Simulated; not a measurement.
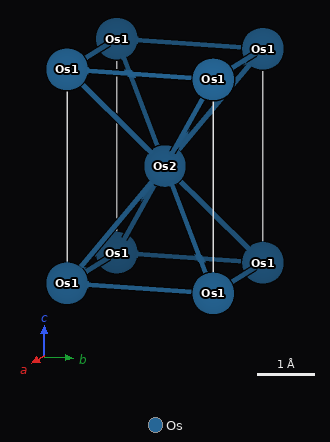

**Figure 1.** The structure (ball-and-stick view of the reduced cell, seen slightly off an axis; atoms are numbered from 1 in the order of the input). An atom can appear more than once, as a periodic image. Near neighbours in the periodic cell (some may lie outside the picture): Os has 12 Os at 2.70 to 2.72 Å.

## Single-point calculation of Os

System: Os (I4/mmm, 2 atoms in the cell).
Method: DFT PBEsol, scalar-relativistic, plane waves, PAW, no spin polarisation.

The structure derives from an entry of the Crystallography Open Database. It belongs to a series of runs on one base structure; here: band edges of the strained film's bulk. Figures and captions count atoms from 1; the log counts them from 0 in places.

Output:
```
Engine: dft, aarch64-unknown-linux-gnu
Pseudopotentials: kind: paw
Pseudopotential: Os, paw, valence charge 16, recommended cutoff 420 eV (normal), Os.paw
Functional definition: PBEsol
  exchange = pbesol_x
  correlation = pbesol_c
Crystal: 2 atoms, lattice volume = 28.034 Å³
Basis set: ecut = 420 eV, 549 PW (Γ), exchange–correlation on 54×54×40 points (8 copies of the dense FFT grid, shifted against one another)
Bands: 20, of which v1, the nominal top of the filled ones, is band 16 counted from 1 (15 counted from 0)
Symmetry: 16 space group operations
Space group: I4/mmm (ITA 139), of the structure as read, at distance tolerance 3.0e-5 Å
k-points: 250 of 1458
Non-local potential: Os, projectors of the file, l = 0: 3, l = 1: 2, l = 2: 2, l = 3: 1
PAW form: soft (Blöchl's): semilocal exchange-correlation on the pseudo side does not see the compensation charge
PAW frozen core: Os, regenerated for the run's functional, and the local potential with it (the file was generated under x = pbe(κ = 0.804, μ = 0.2195149727645171), c = pbe(β = 0.06672455060314922))
PAW one-centre angular grid: Os, 590 points (default); XC on 64 Gauss nodes
Initial density: superposition of atomic densities (neutral atoms: chi_scale 0, normalization atom), corrected by the library's trained network
Initial wavefunctions: pseudopotential atomic-orbital guess
Functional: x = pbesol(κ = 0.804, μ = 0.12345679012345678), c = pbesol(β = 0.046)
SCF iter   1: F=—  HF=-22501.836893 eV  |F-HF|=—  |Δ(HF+E_count)|=         —  Δρ=7.29e-3  dr2=3.05e-3  ethr=1.77e-3  ⟨swp⟩=4.6  Hψ=19408  notcnv=0
preconditioner: auto → none  [metal: Δε(μ)=0.008 eV  Ē_g=6.826 eV  σ=0.100 eV  W_gap=0.05  n_scr=6 (ndim 8)  ℏωp=28.1 eV  f_vac=0.000  D(μ)=1.33/eV (n_scr^D=14)  sad-step TF]
SCF iter   2: F=—  HF=-22501.837747 eV  |F-HF|=—  |Δ(HF+E_count)|=   8.55e-4  Δρ=3.98e-3  dr2=9.12e-4  ethr=9.53e-6  ⟨swp⟩=2.2  Hψ=8317  notcnv=0
SCF iter   3: F=—  HF=-22501.837993 eV  |F-HF|=—  |Δ(HF+E_count)|=   2.46e-4  Δρ=1.42e-4  dr2=2.79e-6  ethr=2.85e-6  ⟨swp⟩=2.1  Hψ=7565  notcnv=0
SCF iter   4: F=—  HF=-22501.837983 eV  |F-HF|=—  |Δ(HF+E_count)|=   1.03e-5  Δρ=4.33e-5  dr2=1.83e-7  ethr=8.71e-9  ⟨swp⟩=2.3  Hψ=8394  notcnv=0
iter 5 did not close the SCF: its close was put off for the readings that it lacked (scf_convergence_deferred on its scf_iter line)
SCF iter   5: F=-22501.837983 eV  HF=-22501.837983 eV  |F-HF|=1.26e-8  |Δ(HF+E_count)|=   7.05e-8  Δρ=1.02e-5  dr2=1.90e-8  ethr=5.73e-10  ⟨swp⟩=2.6  Hψ=8228  notcnv=0
SCF iter   6: F=-22501.837983 eV  HF=-22501.837983 eV  |F-HF|=3.89e-10  |Δ(HF+E_count)|=   6.08e-9  Δρ=2.08e-6  dr2=8.12e-10  ethr=5.93e-11  ⟨swp⟩=1.4  Hψ=15431  notcnv=0
SCF 1 converged in 6 iterations: F = -22501.837983 eV  dr2 = 8.12e-10
  greatest PAW one-centre occupation: 1.000 electrons in one spin orbital (limit 2), on the Os atom at site 1 (counted from 0), in its partial waves of l = 0
```

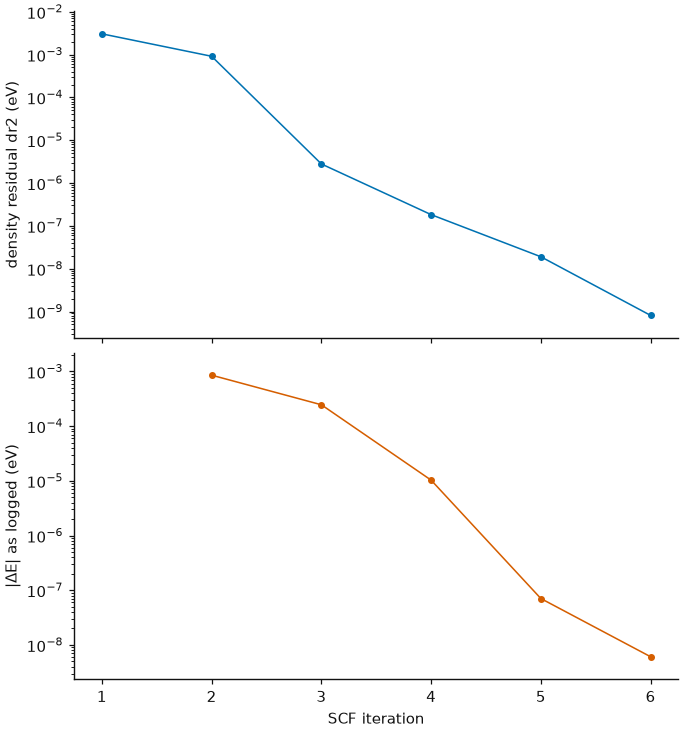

**Figure 2.** Convergence of the self-consistent field: density residual dr2 and size of the energy change against the SCF iteration. The residual falls at every step.

```
SCF converged after 6 iterations
Free energy (F): -22501.837983 eV
Harris-Foulkes:  -22501.837983 eV  (|F-HF|=3.89e-10)
Internal energy: -22501.831267 eV  (E = F + TS)
E sigma→0 (E₀):  -22501.834625 eV
Entropy (-TS):   -0.006716 eV (-3.358 meV/atom)
Fermi energy:    25.643268 eV
--- Per-component energies (eV) ---
  E_band       = -136.112844
  E_kinetic    = 1124.583036
  E_local      = -1575.044458  (includes V_loc(G=0)·N_el)
  E_nonlocal   = 2.754594
  E_hartree    = 651.757359
  E_xc         = -530.620024
  E_vxc        = -567.733039  (∫ρ·V_xc dr)
  E_paw        = -17759.909807  (= ΣΔE_a)
  E_vpaw       = -424.187920  (= ΣTr[D̂ρ^β])
  E_aug_tail   = -0.000168  (compensation charges beyond the density's cutoff)
  E_ewald      = -4415.847664
  E_core_change = 0.495866  (= ΣΔE_core)
  E_smearing   = -0.006716  (= −TS)
  E_closure    = 0.000000  (closes the sum)
  Σ components = -22501.837983   (vs F -22501.837983, Δ=0.00e0)
--- Forces (eV/Å), atoms counted from 1 ---
  atom   1  Os     0.00000000     0.00000000    -0.00000000
  atom   2  Os     0.00000000     0.00000000     0.00000000
  max |Σ_I F_I| component: 1.26e-29 eV/Å
--- Stress (GPa, compression-positive) ---
       -3.439369       0.000000       0.000000
        0.000000      -3.439375       0.000000
        0.000000       0.000000      -0.006222
  P = ⅓ Tr σ = -2.2950 GPa (-22.950 kbar)
--- Band table (eV; the first three rows and the last of 250) ---
  k-point 0: bands = ["-60.7874", "-60.6556", "-20.6730", "-20.0588", "-20.0332", "-19.6573", "-19.6573", "-19.6562", "14.8088", "18.0407", "18.7768", "22.6099", "22.6099", "22.7712", "25.6263", "25.8360", "27.8976", "28.1261", "28.7700", "28.9325"]
  k-point 1: bands = ["-60.7833", "-60.6556", "-20.6545", "-20.0606", "-20.0532", "-19.6902", "-19.6699", "-19.6699", "15.0075", "18.2001", "18.9167", "22.5960", "22.7241", "22.7241", "25.6367", "25.6898", "26.5788", "27.8068", "28.7710", "30.3015"]
  k-point 2: bands = ["-60.7714", "-60.6555", "-20.6008", "-20.1107", "-20.0651", "-19.7867", "-19.7062", "-19.7062", "15.5830", "18.6496", "19.3323", "22.1237", "23.0646", "23.0646", "24.9509", "25.0907", "25.8758", "26.9440", "28.7736", "32.0632"]
  k-point 249: bands = ["-60.7001", "-60.6862", "-20.4285", "-20.3748", "-20.1193", "-20.0333", "-19.8272", "-19.7815", "19.2389", "19.9063", "21.3044", "21.3081", "21.5795", "22.1667", "24.1174", "24.4017", "24.9133", "25.5851", "29.1880", "30.0642"]
```

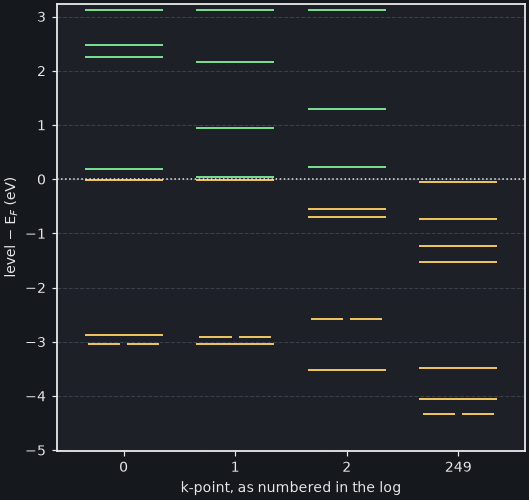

**Figure 3.** Kohn–Sham levels near the Fermi level (dotted) at the few k-points that the log prints; levels within 0.02 eV of each other stand side by side. The system is metallic on the full mesh.

This output came from the following input.

Input:
```yaml
crystal:
  lattice:
    - [3.8417168266, 0.0, 0.0]
    - [0.0, 3.8417168266, 0.0]
    - [-1.9208584133, 0.0, 1.8994542139]
  atoms:
    - { symbol: Os, position: [0.0, 0.0, 0.0] }
    - { symbol: Os, position: [0.5, 0.5, 0.0] }
basis:
  ecutwfc: 420
kpoints:
  mp_grid: { grid: [9, 9, 18] }
hamiltonian:
  xc: pbesol
scf:
  occupations: { method: gaussian, width: 0.1 }
output:
  forces: true
  stress: true
  eigenvalues: true
```

Launch command:
```bash
dft run input.yaml --threads 4 --pin off --max-ram 10240MiB --backend cpu --events-out ev --progress --plain --runs-dir out
```

Results in brief:

| quantity | value |
| --- | --- |
| outcome | converged |
| space group (tolerance 0.01 Å) | I4/mmm (139) |
| electrons treated | 32 |
| free energy | −22501.8380 eV |
| Fermi energy | 25.643 eV |
| gap on the k-point mesh | none (metallic) |
| pressure | −2.29 GPa |
| largest force (length of the vector) | under 0.001 eV/Å |
| hardware | 4 threads of Arm Neoverse V2, 24 GiB of memory available, shared host |
| wall time | 1.8 s (CPU time 6.4 s) |
| peak memory | 0.39 GiB |

Notes:

Spin–orbit coupling is left out, which matters for Os.
